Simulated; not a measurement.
**Mo2Si4O: geometry relaxation (part 1 of 2)**

- system: Mo2Si4O (slab, 7 atoms in the cell)
- method: DFT PBE, scalar-relativistic, plane waves, PAW, PAW set soft_1, no spin polarisation

The structure derives from an entry of the Crystallography Open Database. The input holds or restrains some coordinates. Figures and captions count atoms from 1; the log counts them from 0 in places.

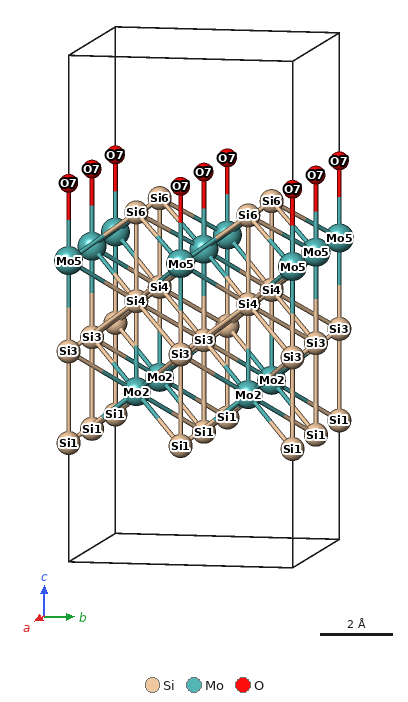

The input geometry (ball-and-stick view of the 2 × 2 repeat of the cell, with the vacuum cut short, seen slightly off an axis; atoms are numbered from 1 in the order of the input).

Input
```yaml
crystal:
  lattice:
    - [3.2169717406, 0.0, 0.0]
    - [0.0, 3.2169717406, 0.0]
    - [0.0, 0.0, 21.8787970309]
  atoms:
    - { symbol: Si, position: [0.0, 0.0, 0.1828254083] }
    - { symbol: Mo, position: [0.5, 0.5, 0.2421667771] }
    - { symbol: Si, position: [0.0, 0.0, 0.301508146] }
    - { symbol: Si, position: [0.5, 0.5, 0.359365994] }
    - { symbol: Mo, position: [0.0, 0.0, 0.4192862009] }
    - { symbol: Si, position: [0.5, 0.5, 0.4743769512] }
    - { symbol: O, position: [1.0, 1.0, 0.5192731157] }
basis:
  ecutwfc: 420
kpoints:
  mp_grid: { grid: [8, 8, 1] }
hamiltonian:
  xc: pbe
  pseudopotentials: { kind: paw, paw: { folder: soft_1 } }
scf:
  occupations: { method: gaussian, width: 0.1 }
output:
  forces: true
  eigenvalues: true
  write_density: true
  write_potential: true
  elf: true
  volumetric_format: npy
relax:
  adjacent_minimum: "off"
  f_tol: 0.025
  max_steps: 16
  constraints: [{ sites: [0, 1, 2, 3, 4, 5] }, { sites: [6], fix: xy }]
efield:
  axis: 3
  dipole_correction: true
  ramp_width: 0.04
```

Hardware: 1 thread of Arm Neoverse V1, 24 GiB of memory available, shared host.

Launched with:
```bash
dft run input.yaml --threads 1 --pin off --max-ram 3072MiB --backend cpu --events-out ev --progress --plain --runs-dir out
```

Log
```
Engine: dft, aarch64-unknown-linux-gnu
Pseudopotentials: kind: paw
Pseudopotential: Si, paw, valence charge 4, recommended cutoff 420 eV (normal), [file]
Pseudopotential: Mo, paw, valence charge 14, recommended cutoff 420 eV (normal), [file]
Pseudopotential: O, paw, valence charge 6, recommended cutoff 420 eV (normal), [file]
Functional definition: PBE
  parameter kappa = 0.804
  parameter beta = 0.06672455060314922
  exchange = pbe_x(kappa = kappa, mu = beta*pi^2/3)
  correlation = pbe_c(beta = beta)
Crystal: 7 atoms, lattice volume = 226.422 Å³
Basis set: ecut = 420 eV, 4441 PW (Γ), exchange–correlation on 48×48×300 points (8 copies of the dense FFT grid, shifted against one another)
Bands: 32, of which v1, the nominal top of the filled ones, is band 25 counted from 1 (24 counted from 0)
Symmetry: 8 space group operations
Space group: P4mm (ITA 99), of the structure as read, at distance tolerance 6.1e-5 Å
k-points: 15 of 64
Non-local potential: Si, projectors of the file, l = 0: 2, l = 1: 2, l = 2: 1
Non-local potential: Mo, projectors of the file, l = 0: 3, l = 1: 2, l = 2: 2, l = 3: 1
Non-local potential: O, projectors of the file, l = 0: 2, l = 1: 2, l = 2: 1
PAW form: soft (Blöchl's): semilocal exchange-correlation on the pseudo side does not see the compensation charge
PAW one-centre angular grid: Si, 110 points (default); XC on 64 Gauss nodes
PAW one-centre angular grid: Mo, 590 points (default); XC on 64 Gauss nodes
PAW one-centre angular grid: O, 110 points (default); XC on 64 Gauss nodes
Initial density: superposition of atomic densities (neutral atoms: chi_scale 0, normalization atom)
Initial wavefunctions: pseudopotential atomic-orbital guess
Functional: x = pbe(κ = 0.804, μ = 0.2195149727645171), c = pbe(β = 0.06672455060314922)
SCF iter   1: F=—  HF=-13024.923392 eV  |F-HF|=—  |Δ(HF+E_count)|=         —  Δρ=7.32e-2  dr2=2.72e1  ethr=3.10e-3  p=-0.000 e·Å  D=-1.88e-7 V/Å  ΔV_dip=0.00 eV  dr2_dipole=7.75e0  V_vac-E_F(+/−)=6.86/6.86 eV  ⟨swp⟩=10.8  Hψ=3068  notcnv=0  defer=2
efield: sawtooth ramp at fractional position 0.8310 (placed from the atoms, in the widest stretch of the axis that holds none; the zero of the levels goes with the place), width 0.0400; the density the first Hamiltonian is built on has a dipole p = -0.000 e·Å; the dipole correction subtracts the counter field D = -1.88e-7 V/Å, which shifts the + side's vacuum level by +0.00 eV against the − side's; the planar-averaged density in the ramp window peaks in size at 2.2e-6 e/Å³
preconditioner: auto → LDOS  [metal: Δε(μ)=0.074 eV  Ē_g=7.854 eV  σ=0.100 eV  W_gap=0.39  n_scr=34 (ndim 8)  ℏωp=14.4 eV  f_vac=0.514  D(μ)=3.66/eV (n_scr^D=10)  β→1.0]
SCF iter   2: F=—  HF=-13023.131308 eV  |F-HF|=—  |Δ(HF+E_count)|=    1.79e0  Δρ=8.13e-2  dr2=3.24e1  ethr=3.10e-3  p=-0.141 e·Å  D=-1.13e-1 V/Å  ΔV_dip=2.46 eV  dr2_dipole=9.61e0  V_vac-E_F(+/−)=6.68/4.21 eV  ⟨swp⟩=4.1  Hψ=1409  notcnv=0  defer=27
SCF iter   3: F=—  HF=-13021.161944 eV  |F-HF|=—  |Δ(HF+E_count)|=    1.97e0  Δρ=1.33e-2  dr2=2.47e0  ethr=3.10e-3  p=-0.087 e·Å  D=-6.93e-2 V/Å  ΔV_dip=1.52 eV  dr2_dipole=1.10e0  V_vac-E_F(+/−)=6.66/5.15 eV  ⟨swp⟩=3.3  Hψ=1274  notcnv=0  defer=24
SCF iter   4: F=—  HF=-13021.070927 eV  |F-HF|=—  |Δ(HF+E_count)|=   9.10e-2  Δρ=8.10e-3  dr2=4.44e-1  ethr=3.10e-3  p=-0.109 e·Å  D=-8.68e-2 V/Å  ΔV_dip=1.90 eV  dr2_dipole=1.85e-1  V_vac-E_F(+/−)=6.86/4.96 eV  ⟨swp⟩=2.1  Hψ=583  notcnv=0  defer=24
SCF iter   5: F=—  HF=-13021.042700 eV  |F-HF|=—  |Δ(HF+E_count)|=   2.82e-2  Δρ=1.52e-3  dr2=9.22e-3  ethr=8.89e-4  p=-0.130 e·Å  D=-1.04e-1 V/Å  ΔV_dip=2.27 eV  dr2_dipole=7.06e-5  V_vac-E_F(+/−)=6.99/4.71 eV  ⟨swp⟩=2.1  Hψ=661  notcnv=0  defer=26
SCF iter   6: F=—  HF=-13021.041662 eV  |F-HF|=—  |Δ(HF+E_count)|=   1.04e-3  Δρ=7.23e-4  dr2=4.77e-3  ethr=1.84e-5  p=-0.139 e·Å  D=-1.11e-1 V/Å  ΔV_dip=2.42 eV  dr2_dipole=1.18e-3  V_vac-E_F(+/−)=7.04/4.62 eV  ⟨swp⟩=3.3  Hψ=1077  notcnv=0  defer=26
SCF iter   7: F=—  HF=-13021.041552 eV  |F-HF|=—  |Δ(HF+E_count)|=   1.10e-4  Δρ=2.23e-4  dr2=4.69e-4  ethr=9.53e-6  p=-0.142 e·Å  D=-1.13e-1 V/Å  ΔV_dip=2.48 eV  dr2_dipole=7.95e-5  V_vac-E_F(+/−)=7.05/4.57 eV  ⟨swp⟩=2.0  Hψ=664  notcnv=0  defer=26
SCF iter   8: F=—  HF=-13021.041552 eV  |F-HF|=—  |Δ(HF+E_count)|=   2.82e-7  Δρ=1.17e-4  dr2=8.59e-5  ethr=9.38e-7  p=-0.143 e·Å  D=-1.14e-1 V/Å  ΔV_dip=2.50 eV  dr2_dipole=2.20e-5  V_vac-E_F(+/−)=7.05/4.54 eV  ⟨swp⟩=2.4  Hψ=796  notcnv=0  defer=26
SCF iter   9: F=-13021.041541 eV  HF=-13021.041544 eV  |F-HF|=3.26e-6  |Δ(HF+E_count)|=   7.73e-6  Δρ=3.42e-5  dr2=4.90e-6  ethr=3.12e-8  p=-0.144 e·Å  D=-1.15e-1 V/Å  ΔV_dip=2.51 eV  dr2_dipole=1.57e-6  V_vac-E_F(+/−)=7.05/4.54 eV  ⟨swp⟩=23.5  Hψ=6048  notcnv=0
SCF 1 converged in 9 iterations: F = -13021.041541 eV  dr2 = 4.90e-6
  greatest PAW one-centre occupation: 0.999 electrons in one spin orbital (limit 2), on the Mo atom at site 4 (counted from 0), in its partial waves of l = 0
relax step   1: F+E_penalty+E_count = -13021.04154112 eV  Δ(F+E_penalty+E_count) = +0.000e0 eV  max|allowed force component| = 6.820e-1 eV/Å  Δτ_max = 0.0000 Å  (9 SCF iters, dr2 threshold 1.56e-5 eV, accepted)
Initial density: handed on by an earlier stage of this run
Initial wavefunctions: those handed on with the density
iter 1 solved again at ethr=5.14e-5 eV; its pass at ethr=3.10e-3 eV (dr2=2.57e-2 eV) is discarded
SCF iter   1: F=—  HF=-13021.068211 eV  |F-HF|=—  |Δ(HF+E_count)|=         —  Δρ=3.79e-3  dr2=2.33e-2  ethr=5.14e-5  p=-0.144 e·Å  D=-1.15e-1 V/Å  ΔV_dip=2.51 eV  dr2_dipole=8.39e-4  V_vac-E_F(+/−)=7.05/4.54 eV  ⟨swp⟩=2.0  Hψ=1626  notcnv=0  defer=23
efield: sawtooth ramp at fractional position 0.8310 (handed on by an earlier solve), width 0.0400; the density the first Hamiltonian is built on has a dipole p = -0.144 e·Å; the dipole correction subtracts the counter field D = -1.15e-1 V/Å, which shifts the + side's vacuum level by +2.51 eV against the − side's; the planar-averaged density in the ramp window peaks in size at 2.4e-6 e/Å³
preconditioner: auto → LDOS  [metal: Δε(μ)=0.055 eV  Ē_g=7.155 eV  σ=0.100 eV  W_gap=0.30  n_scr=34 (ndim 8)  ℏωp=14.4 eV  f_vac=0.527  D(μ)=5.19/eV (n_scr^D=34)  β→1.0]
SCF iter   2: F=—  HF=-13021.063582 eV  |F-HF|=—  |Δ(HF+E_count)|=   4.63e-3  Δρ=6.33e-4  dr2=1.09e-3  ethr=4.65e-5  p=-0.135 e·Å  D=-1.08e-1 V/Å  ΔV_dip=2.37 eV  dr2_dipole=3.27e-4  V_vac-E_F(+/−)=6.89/4.53 eV  ⟨swp⟩=2.0  Hψ=738  notcnv=0  defer=23
SCF iter   3: F=—  HF=-13021.063881 eV  |F-HF|=—  |Δ(HF+E_count)|=   2.99e-4  Δρ=2.39e-4  dr2=3.39e-4  ethr=2.19e-6  p=-0.136 e·Å  D=-1.08e-1 V/Å  ΔV_dip=2.37 eV  dr2_dipole=5.86e-5  V_vac-E_F(+/−)=6.89/4.52 eV  ⟨swp⟩=2.9  Hψ=899  notcnv=0  defer=23
SCF iter   4: F=—  HF=-13021.063843 eV  |F-HF|=—  |Δ(HF+E_count)|=   3.83e-5  Δρ=1.01e-4  dr2=3.83e-5  ethr=6.78e-7  p=-0.135 e·Å  D=-1.08e-1 V/Å  ΔV_dip=2.36 eV  dr2_dipole=2.45e-7  V_vac-E_F(+/−)=6.88/4.52 eV  ⟨swp⟩=2.3  Hψ=836  notcnv=0  defer=23
SCF iter   5: F=-13021.063835 eV  HF=-13021.063836 eV  |F-HF|=2.00e-7  |Δ(HF+E_count)|=   6.93e-6  Δρ=1.54e-5  dr2=8.77e-7  ethr=5.81e-8  p=-0.135 e·Å  D=-1.08e-1 V/Å  ΔV_dip=2.36 eV  dr2_dipole=1.46e-7  V_vac-E_F(+/−)=6.88/4.52 eV  ⟨swp⟩=22.7  Hψ=6082  notcnv=0
SCF 2 converged in 5 iterations: F = -13021.063835 eV  dr2 = 8.77e-7
relax step   2: F+E_penalty+E_count = -13021.06383538 eV  Δ(F+E_penalty+E_count) = -2.229e-2 eV  max|allowed force component| = 7.525e-2 eV/Å  Δτ_max = 0.0582 Å  (5 SCF iters, dr2 threshold 2.91e-5 eV, accepted)
SCF iter   1: F=—  HF=-13021.064046 eV  |F-HF|=—  |Δ(HF+E_count)|=         —  Δρ=3.93e-4  dr2=2.17e-4  ethr=5.86e-6  p=-0.135 e·Å  D=-1.08e-1 V/Å  ΔV_dip=2.36 eV  dr2_dipole=7.08e-8  V_vac-E_F(+/−)=6.88/4.52 eV  ⟨swp⟩=2.0  Hψ=947  notcnv=0
efield: sawtooth ramp at fractional position 0.8310 (handed on by an earlier solve), width 0.0400; the density the first Hamiltonian is built on has a dipole p = -0.135 e·Å; the dipole correction subtracts the counter field D = -1.08e-1 V/Å, which shifts the + side's vacuum level by +2.36 eV against the − side's; the planar-averaged density in the ramp window peaks in size at 2.6e-6 e/Å³
preconditioner: auto → LDOS  [metal: Δε(μ)=0.058 eV  Ē_g=7.157 eV  σ=0.100 eV  W_gap=0.31  n_scr=34 (ndim 8)  ℏωp=14.4 eV  f_vac=0.527  D(μ)=5.32/eV (n_scr^D=34)  β→1.0]
SCF iter   2: F=—  HF=-13021.063967 eV  |F-HF|=—  |Δ(HF+E_count)|=   7.85e-5  Δρ=7.24e-5  dr2=1.63e-5  ethr=4.34e-7  p=-0.134 e·Å  D=-1.07e-1 V/Å  ΔV_dip=2.34 eV  dr2_dipole=3.81e-6  V_vac-E_F(+/−)=6.86/4.52 eV  ⟨swp⟩=3.0  Hψ=922  notcnv=0
SCF iter   3: F=—  HF=-13021.064098 eV  |F-HF|=—  |Δ(HF+E_count)|=   1.31e-4  Δρ=2.50e-5  dr2=3.61e-6  ethr=3.26e-8  p=-0.134 e·Å  D=-1.07e-1 V/Å  ΔV_dip=2.34 eV  dr2_dipole=4.03e-7  V_vac-E_F(+/−)=6.86/4.52 eV  ⟨swp⟩=2.1  Hψ=773  notcnv=0
SCF iter   4: F=—  HF=-13021.064098 eV  |F-HF|=—  |Δ(HF+E_count)|=   3.07e-9  Δρ=1.56e-5  dr2=8.82e-7  ethr=7.22e-9  p=-0.134 e·Å  D=-1.07e-1 V/Å  ΔV_dip=2.34 eV  dr2_dipole=1.23e-9  V_vac-E_F(+/−)=6.86/4.52 eV  ⟨swp⟩=3.5  Hψ=1013  notcnv=0
SCF iter   5: F=-13021.064098 eV  HF=-13021.064098 eV  |F-HF|=1.57e-9  |Δ(HF+E_count)|=   8.74e-9  Δρ=4.56e-6  dr2=6.28e-8  ethr=2.00e-10  p=-0.134 e·Å  D=-1.07e-1 V/Å  ΔV_dip=2.34 eV  dr2_dipole=1.07e-9  V_vac-E_F(+/−)=6.86/4.52 eV  ⟨swp⟩=15.7  Hψ=4808  notcnv=0
SCF 3 converged in 5 iterations: F = -13021.064098 eV  dr2 = 6.28e-8
relax step   3: F+E_penalty+E_count = -13021.06409828 eV  Δ(F+E_penalty+E_count) = -2.629e-4 eV  max|allowed force component| = 5.067e-3 eV/Å  Δτ_max = 0.0065 Å  (5 SCF iters, accepted)
```

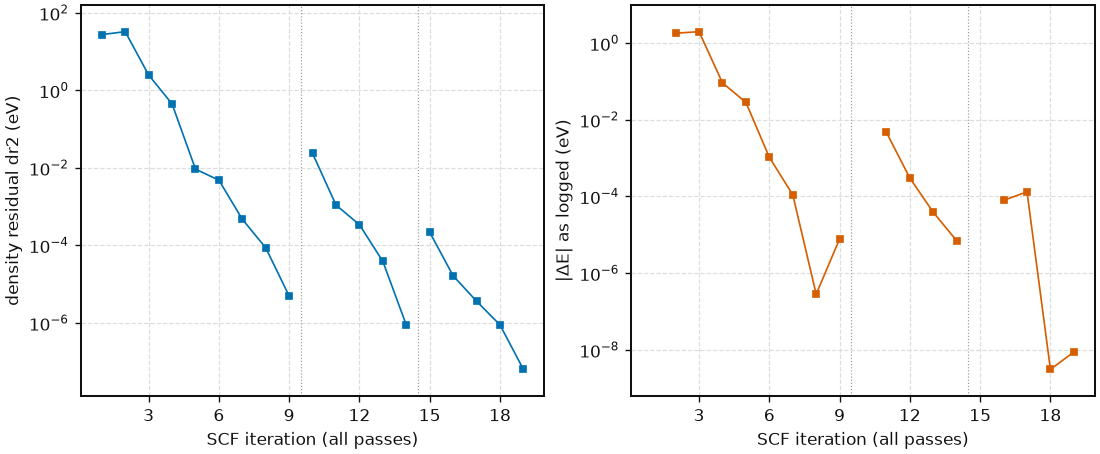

Convergence of the self-consistent field: density residual dr2 and size of the energy change against the SCF iteration. The dotted lines part the SCF passes of the relaxation: geometry steps, rejected trials and re-solves on a re-selected basis. The passes take 9, 5 and 5 iterations.

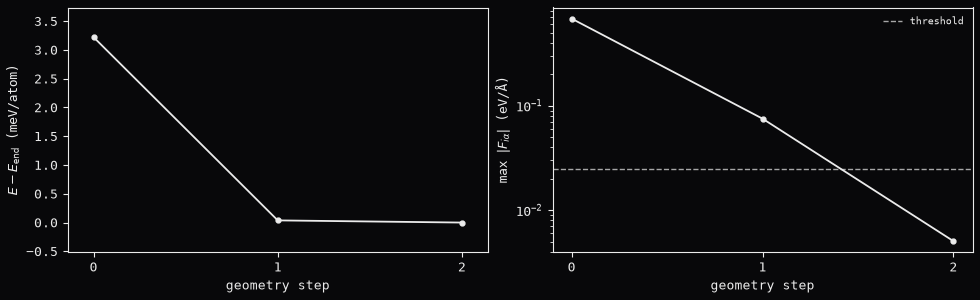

Progress of the restrained relaxation, step by step (the first geometry is step 0 here and step 1 in the log).

Timing: the PBE relaxation behind this (7 atoms in its input) took 39 s (wall time) on one thread of Arm Neoverse V1. The machine was shared, and the program was a development build.
